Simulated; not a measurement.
## Molecular dynamics, with input and output: C₃H₅AlO (part 1 of 2)

System: C₃H₅AlO, SMILES C=[C]1O[CH2][AlH]1.
Method: RKS revPBE-d4/6-31G*.

The geometry comes from this level: PBE0-D4/def2-TZVP. Figures and captions count atoms from 1; the log counts them from 0 in places.

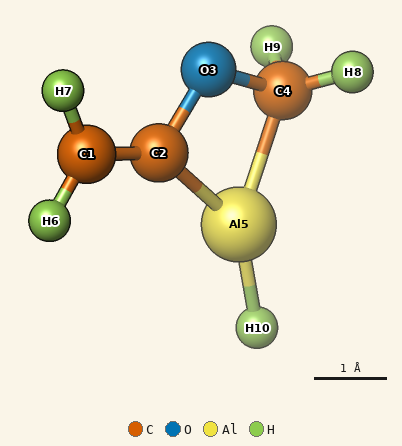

Figure 1. The structure as given in the input (ball-and-stick view, seen at a tilt; atoms are numbered from 1 in the order of the input). Sticks mark near contacts. Bond lengths as drawn: Al–C 1.94 to 1.97 Å, Al–H 1.59 Å, C–C 1.33 Å, C–H 1.08 to 1.09 Å and C–O 1.39 to 1.45 Å.

## Input
```yaml
crystal:
  periodic: [false, false, false]
  atoms:
    - {symbol: C, position_ang: [1.079089, -1.095540, -1.316121]}
    - {symbol: C, position_ang: [0.384748, -0.320547, -0.485631]}
    - {symbol: O, position_ang: [-0.223087, -0.832287, 0.650639]}
    - {symbol: C, position_ang: [-0.900103, 0.246134, 1.348617]}
    - {symbol: Al, position_ang: [-0.265776, 1.462308, -0.071122]}
    - {symbol: H, position_ang: [1.539162, -0.659377, -2.192545]}
    - {symbol: H, position_ang: [1.203937, -2.160873, -1.147003]}
    - {symbol: H, position_ang: [-0.495040, 0.331823, 2.361302]}
    - {symbol: H, position_ang: [-1.965654, 0.011587, 1.429621]}
    - {symbol: H, position_ang: [-0.274076, 2.965571, -0.574756]}
basis:
  gaussian: {orbitals: "6-31G*"}
hamiltonian: {xc: {name: revPBE}, dispersion: d4}
md: {timestep: 0.5 fs, n_steps: 20, ensemble: nvt_nose_hoover, temperature: 700, initial_velocities: maxwell_boltzmann, seed: 142}
```

Launch command:
```bash
dft run in.yaml --threads 2 --pin off --events-out ev --progress --plain --max-ram 4352MiB
```

## Log
```
Functional definition: revPBE
  name "revPBE"
  cite "Zhang & Yang, Phys. Rev. Lett. 80, 890 (1998) doi:10.1103/PhysRevLett.80.890"
  cite "Perdew, Burke & Ernzerhof, Phys. Rev. Lett. 77, 3865 (1996) doi:10.1103/PhysRevLett.77.3865"
  parameter kappa = 1.245
  parameter beta = 0.06672455060314922
  exchange = pbe_x(kappa = kappa, mu = beta*pi^2/3)
  correlation = pbe_c(beta = beta)
1052 factors; their error is unknown
mean field evaluation 1: about -11821.7950 eV, gradient 5.8e1 eV
mean field evaluation 2: about -11767.1364 eV, gradient 1.3e2 eV
mean field evaluation 4: about -11830.1329 eV, gradient 1.7e1 eV
mean field evaluation 8: about -11830.8780 eV, gradient 4.8e-1 eV
mean field evaluation 16: about -11830.8074 eV, gradient 1.1e-4 eV
mean field -11830.80735955 eV, -434.7741512541 hartree, gradient 2.9e-5 eV, S^2 0.000000; 0 other end points of the search recorded, 0 dependent functions left out
the calculation of the forces begins
reference -11830.80741035 eV, -434.7741531212 hartree; 22, 22 occupied and 67, 67 virtual orbitals, 1052 factors
md step     0: t =     0.00 fs  T =   700.0 K  F+E_penalty+E_count = -11831.43148765 eV  E_kin = 0.723856 eV  conserved = -11830.70763166 eV  (28 SCF iters)
these checks for a lower state are left out or cut short: starts, cluster_reference, orbital_swaps, neighbouring_geometries, increment
1052 factors; their error is unknown
mean field -11830.79557527 eV, -434.7737181899 hartree, gradient 2.3e-5 eV, S^2 0.000000; 0 other end points of the search recorded, 0 dependent functions left out
[... from here on the field's lines of each further geometry are left out, up to the last ...]
md step     1: t =     0.50 fs  T =   688.3 K  F+E_penalty+E_count = -11831.41918483 eV  E_kin = 0.711807 eV  conserved = -11830.70737766 eV  (31 SCF iters, 3 dispersion substeps)
md step     2: t =     1.00 fs  T =   650.5 K  F+E_penalty+E_count = -11831.37917513 eV  E_kin = 0.672651 eV  conserved = -11830.70652501 eV  (31 SCF iters, 3 dispersion substeps)
md step     3: t =     1.50 fs  T =   598.9 K  F+E_penalty+E_count = -11831.32478622 eV  E_kin = 0.619344 eV  conserved = -11830.70544589 eV  (31 SCF iters, 3 dispersion substeps)
md step     4: t =     2.00 fs  T =   549.4 K  F+E_penalty+E_count = -11831.27273764 eV  E_kin = 0.568122 eV  conserved = -11830.70462686 eV  (30 SCF iters, 3 dispersion substeps)
md step     5: t =     2.50 fs  T =   513.9 K  F+E_penalty+E_count = -11831.23576782 eV  E_kin = 0.531400 eV  conserved = -11830.70439169 eV  (32 SCF iters, 3 dispersion substeps)
md step     6: t =     3.00 fs  T =   496.2 K  F+E_penalty+E_count = -11831.21773718 eV  E_kin = 0.513079 eV  conserved = -11830.70470004 eV  (33 SCF iters, 3 dispersion substeps)
md step     7: t =     3.50 fs  T =   492.1 K  F+E_penalty+E_count = -11831.21407962 eV  E_kin = 0.508914 eV  conserved = -11830.70523354 eV  (33 SCF iters, 3 dispersion substeps)
md step     8: t =     4.00 fs  T =   494.0 K  F+E_penalty+E_count = -11831.21641278 eV  E_kin = 0.510838 eV  conserved = -11830.70567598 eV  (33 SCF iters, 3 dispersion substeps)
md step     9: t =     4.50 fs  T =   494.7 K  F+E_penalty+E_count = -11831.21734315 eV  E_kin = 0.511582 eV  conserved = -11830.70590272 eV  (33 SCF iters, 3 dispersion substeps)
md step    10: t =     5.00 fs  T =   490.1 K  F+E_penalty+E_count = -11831.21261710 eV  E_kin = 0.506844 eV  conserved = -11830.70596300 eV  (33 SCF iters, 3 dispersion substeps)
md step    11: t =     5.50 fs  T =   478.7 K  F+E_penalty+E_count = -11831.20067492 eV  E_kin = 0.494962 eV  conserved = -11830.70595718 eV  (33 SCF iters, 3 dispersion substeps)
md step    12: t =     6.00 fs  T =   460.0 K  F+E_penalty+E_count = -11831.18133758 eV  E_kin = 0.475716 eV  conserved = -11830.70592742 eV  (33 SCF iters, 3 dispersion substeps)
md step    13: t =     6.50 fs  T =   435.0 K  F+E_penalty+E_count = -11831.15522909 eV  E_kin = 0.449778 eV  conserved = -11830.70582320 eV  (33 SCF iters, 3 dispersion substeps)
md step    14: t =     7.00 fs  T =   405.5 K  F+E_penalty+E_count = -11831.12447227 eV  E_kin = 0.419369 eV  conserved = -11830.70554508 eV  (33 SCF iters, 3 dispersion substeps)
md step    15: t =     7.50 fs  T =   376.6 K  F+E_penalty+E_count = -11831.09399120 eV  E_kin = 0.389452 eV  conserved = -11830.70505477 eV  (33 SCF iters, 3 dispersion substeps)
md step    16: t =     8.00 fs  T =   355.8 K  F+E_penalty+E_count = -11831.07181486 eV  E_kin = 0.367922 eV  conserved = -11830.70448672 eV  (33 SCF iters, 3 dispersion substeps)
md step    17: t =     8.50 fs  T =   351.4 K  F+E_penalty+E_count = -11831.06681739 eV  E_kin = 0.363343 eV  conserved = -11830.70415225 eV  (30 SCF iters, 3 dispersion substeps)
md step    18: t =     9.00 fs  T =   367.9 K  F+E_penalty+E_count = -11831.08401516 eV  E_kin = 0.380436 eV  conserved = -11830.70435217 eV  (33 SCF iters, 3 dispersion substeps)
md step    19: t =     9.50 fs  T =   402.2 K  F+E_penalty+E_count = -11831.12019383 eV  E_kin = 0.415953 eV  conserved = -11830.70512502 eV  (33 SCF iters, 3 dispersion substeps)
the calculation of the forces begins
reference -11830.54857966 eV, -434.7646412687 hartree; 22, 22 occupied and 67, 67 virtual orbitals, 1052 factors
1052 factors; their error is unknown
mean field evaluation 192: about -11830.5485 eV, gradient 5.1e-2 eV
mean field -11830.54852978 eV, -434.7646394358 hartree, gradient 1.3e-5 eV, S^2 0.000000; 1 other end points of the search recorded, 0 dependent functions left out
the calculation of the forces begins
reference -11830.54857966 eV, -434.7646412687 hartree; 22, 22 occupied and 67, 67 virtual orbitals, 1052 factors
md step    20: t =    10.00 fs  T =   443.2 K  F+E_penalty+E_count = -11831.16347952 eV  E_kin = 0.458327 eV  conserved = -11830.70616750 eV  (30 SCF iters, 3 dispersion substeps)
```

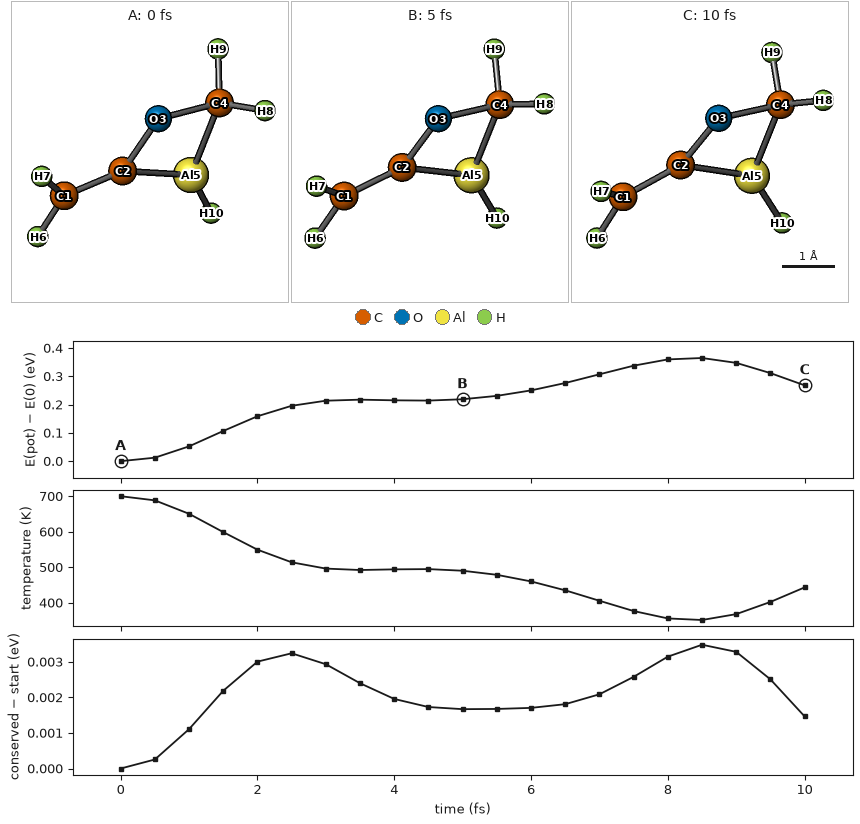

Figure 2. Frames of the molecular dynamics (ball-and-stick, seen at a tilt) above the curves, on which the letters mark them. The trajectory kept here has 21 frames over 10 fs. The temperature starts at 700 K, ranges from 351 to 700 K and averages 415 K over the second half. The potential energy ends 0.268 eV above its first value. The conserved quantity stays within 0.0035 eV. After an unweighted best fit of the last frame on the first, the root-mean-square displacement is 0.14 Å, and H7 has moved furthest (0.25 Å).

```
Total energy: -11831.16352939 eV, -434.7872402545 hartree
Atom 0 at     1.111400    -1.112077    -1.330817 Å, force    -0.648383     2.591570    -0.460204 eV/Å
Atom 1 at     0.280391    -0.380806    -0.497791 Å, force     1.464471    -0.519907    -1.254458 eV/Å
Atom 2 at    -0.190234    -0.898841     0.697787 Å, force    -0.351635     1.005175    -0.000227 eV/Å
Atom 3 at    -0.882712     0.280588     1.344482 Å, force    -0.232066    -1.144113     0.003841 eV/Å
Atom 4 at    -0.274348     1.515128    -0.083590 Å, force     0.569884    -0.340287    -0.079406 eV/Å
Atom 5 at     1.551688    -0.622313    -2.231832 Å, force    -0.535217    -0.042379     0.498865 eV/Å
Atom 6 at     1.491867    -2.085878    -1.199095 Å, force     0.190692    -1.596934     0.661598 eV/Å
Atom 7 at    -0.654455     0.193670     2.400324 Å, force     0.289342     0.392821     0.645550 eV/Å
Atom 8 at    -1.947120     0.038564     1.261169 Å, force    -0.617549     0.066648     0.017556 eV/Å
Atom 9 at    -0.074396     3.111711    -0.399276 Å, force    -0.129537    -0.412593    -0.033115 eV/Å
Dipole moment:    -0.156469     0.382792     0.021361 e Å
```

## Trajectory as extended XYZ (Å, eV, eV/Å), 21 frames, from step=0 to step=20
```
10
Properties=species:S:1:pos:R:3:forces:R:3 step=0 time_fs=0.0 energy=-11831.43149 temperature=700.0
C     1.0791   -1.0955   -1.3161    0.4397  -0.4834  -0.5277
C     0.3847   -0.3205   -0.4856   -0.2141   0.7219   0.0902
O    -0.2231   -0.8323    0.6506   -0.0584  -0.8091   0.3703
C    -0.9001    0.2461    1.3486   -0.1898   0.2673   0.2076
Al   -0.2658    1.4623   -0.0711    0.0293   0.3262  -0.1585
H     1.5392   -0.6594   -2.1925    0.1810   0.1145  -0.3258
H     1.2039   -2.1609   -1.1470    0.0685  -0.3809   0.0226
H    -0.4950    0.3318    2.3613    0.1281   0.0236   0.3765
H    -1.9657    0.0116    1.4296   -0.3850  -0.0881   0.0515
H    -0.2741    2.9656   -0.5748    0.0006   0.3081  -0.1069
10
Properties=species:S:1:pos:R:3:forces:R:3 step=1 time_fs=0.5 energy=-11831.41919 temperature=688.3
C     1.0798   -1.0933   -1.3170    0.2637  -1.4044   0.1062
C     0.3783   -0.3240   -0.4846   -0.1076   0.6617  -0.0490
O    -0.2210   -0.8353    0.6522   -0.0939  -0.7346   0.4115
C    -0.8977    0.2493    1.3464   -0.3572   0.0892   0.3416
Al   -0.2664    1.4649   -0.0716    0.0736   0.2481  -0.1617
H     1.5368   -0.6738   -2.1799    0.4518   0.4956  -0.9058
H     1.2300   -2.1773   -1.1577   -0.0900   0.2639   0.0316
H    -0.5042    0.3183    2.3667    0.1224   0.0643   0.3127
H    -1.9671    0.0078    1.4217   -0.2589  -0.0234   0.0313
H    -0.2633    2.9687   -0.5638   -0.0040   0.3397  -0.1185
10
Properties=species:S:1:pos:R:3:forces:R:3 step=2 time_fs=1.0 energy=-11831.37918 temperature=650.5
C     1.0807   -1.0913   -1.3178    0.0965  -2.1967   0.7002
C     0.3719   -0.3273   -0.4835    0.0114   0.5907  -0.1998
O    -0.2190   -0.8385    0.6539   -0.1307  -0.6554   0.4518
C    -0.8954    0.2526    1.3443   -0.5224  -0.0943   0.5068
Al   -0.2671    1.4675   -0.0720    0.1155   0.1831  -0.1679
H     1.5355   -0.6871   -2.1695    0.7072   0.8464  -1.4514
H     1.2559   -2.1931   -1.1683   -0.2544   0.8173   0.0588
H    -0.5130    0.3049    2.3729    0.1036   0.1045   0.2151
H    -1.9692    0.0039    1.4138   -0.1187   0.0456   0.0122
H    -0.2525    2.9727   -0.5532   -0.0082   0.3588  -0.1259
10
Properties=species:S:1:pos:R:3:forces:R:3 step=3 time_fs=1.5 energy=-11831.32479 temperature=598.9
C     1.0815   -1.0898   -1.3185   -0.0212  -2.7942   1.1592
C     0.3655   -0.3304   -0.4825    0.1396   0.5136  -0.3582
O    -0.2170   -0.8417    0.6556   -0.1686  -0.5722   0.4909
C    -0.8931    0.2558    1.3422   -0.6765  -0.2801   0.6928
Al   -0.2678    1.4701   -0.0725    0.1552   0.1315  -0.1771
H     1.5359   -0.6983   -2.1625    0.8972   1.1229  -1.8692
H     1.2812   -2.2070   -1.1788   -0.4127   1.2536   0.1026
H    -0.5216    0.2918    2.3796    0.0764   0.1455   0.0927
H    -1.9716    0.0001    1.4060    0.0225   0.1152  -0.0046
H    -0.2417    2.9776   -0.5429   -0.0121   0.3642  -0.1291
10
Properties=species:S:1:pos:R:3:forces:R:3 step=4 time_fs=2.0 energy=-11831.27274 temperature=549.4
C     1.0823   -1.0888   -1.3189   -0.0464  -3.1591   1.3961
C     0.3591   -0.3335   -0.4816    0.2727   0.4343  -0.5196
O    -0.2150   -0.8451    0.6574   -0.2072  -0.4858   0.5282
C    -0.8910    0.2589    1.3403   -0.8124  -0.4644   0.8869
Al   -0.2684    1.4727   -0.0730    0.1931   0.0926  -0.1889
H     1.5385   -0.7069   -2.1600    0.9736   1.2881  -2.0718
H     1.3055   -2.2178   -1.1890   -0.5562   1.5684   0.1590
H    -0.5299    0.2791    2.3864    0.0457   0.1881  -0.0431
H    -1.9739   -0.0034    1.3981    0.1530   0.1819  -0.0185
H    -0.2309    2.9833   -0.5328   -0.0160   0.3557  -0.1282
10
Properties=species:S:1:pos:R:3:forces:R:3 step=5 time_fs=2.5 energy=-11831.23577 temperature=513.9
C     1.0831   -1.0885   -1.3191    0.0461  -3.2841   1.3644
C     0.3528   -0.3365   -0.4808    0.4073   0.3559  -0.6795
O    -0.2131   -0.8485    0.6593   -0.2457  -0.3968   0.5629
C    -0.8891    0.2620    1.3386   -0.9254  -0.6430   1.0760
Al   -0.2690    1.4754   -0.0735    0.2294   0.0654  -0.2028
H     1.5434   -0.7123   -2.1625    0.9086   1.3255  -2.0114
H     1.3285   -2.2249   -1.1989   -0.6795   1.7684   0.2235
H    -0.5382    0.2668    2.3932    0.0161   0.2323  -0.1802
H    -1.9759   -0.0064    1.3902    0.2634   0.2427  -0.0293
H    -0.2202    2.9899   -0.5231   -0.0203   0.3337  -0.1237
10
Properties=species:S:1:pos:R:3:forces:R:3 step=6 time_fs=3.0 energy=-11831.21774 temperature=496.2
C     1.0840   -1.0888   -1.3190    0.2483  -3.1906   1.0797
C     0.3465   -0.3394   -0.4801    0.5405   0.2799  -0.8343
O    -0.2111   -0.8519    0.6613   -0.2832  -0.3059   0.5934
C    -0.8874    0.2649    1.3371   -1.0124  -0.8116   1.2481
Al   -0.2696    1.4780   -0.0740    0.2644   0.0481  -0.2178
H     1.5505   -0.7146   -2.1697    0.7079   1.2457  -1.7014
H     1.3498   -2.2278   -1.2082   -0.7788   1.8630   0.2924
H    -0.5465    0.2550    2.3996   -0.0086   0.2774  -0.3073
H    -1.9772   -0.0089    1.3823    0.3469   0.2951  -0.0368
H    -0.2095    2.9972   -0.5137   -0.0251   0.2989  -0.1160
```

Run time: the run behind this (10 atoms in its input) took 39 s (wall time) on 2 threads of Arm Neoverse V1. The host was shared, so the time is rough. The program was a development build.
